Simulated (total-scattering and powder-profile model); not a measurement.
# Pair distribution function of EuRhGe₃

EuRhGe₃, tetragonal, space group I4mm (No. 107), a = 4.410 Å and c = 10.070 Å (computed by DFT). G(r) = 4πr(ρ(r) − ρ₀) was simulated for X-rays from the atoms' positions and thermal motion, cut at Q = 18 Å⁻¹ as a measurement would be.

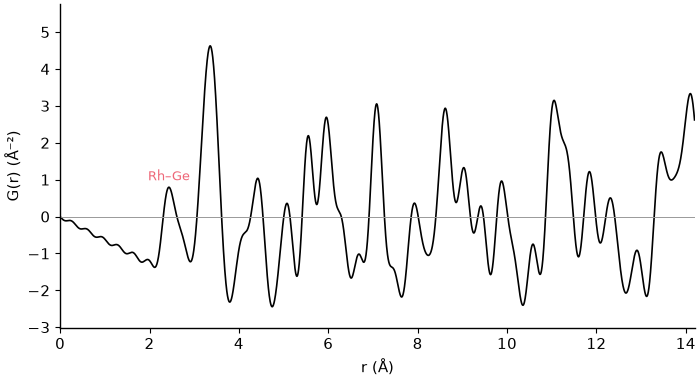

The first peak, at 2.43 Å, comes from Rh–Ge pairs: in the structure Rh has five Ge neighbours at 2.39 to 2.44 Å. Ge–Ge pairs at 2.72 Å lie under the same peak or beside it. Next come Ge–Ge pairs at 3.12 Å and Eu–Ge pairs at 3.23 to 3.41 Å. With X-rays a pair counts by the product of its electrons: Eu–Eu weighs 3.9 times as much as Ge–Ge. Below the first distance there are no pairs, so G(r) falls along −4πρ₀r, here with ρ₀ = 0.051 atoms/Å³; the ripples on that line and between the peaks come from the cut at Q = 18 Å⁻¹.

| pair | distance (Å) | neighbours per first atom |
| --- | --- | --- |
| Rh–Ge | 2.39 to 2.44 | 5 |
| Ge–Ge | 2.72 | 2.7 |
| Ge–Ge | 3.12 | 2.7 |
| Eu–Ge | 3.23 to 3.41 | 12 |
| Eu–Rh | 3.48 | 5 |
| Rh–Ge | 4.09 | 4 |
| Ge–Ge | 4.09 | 2.7 |
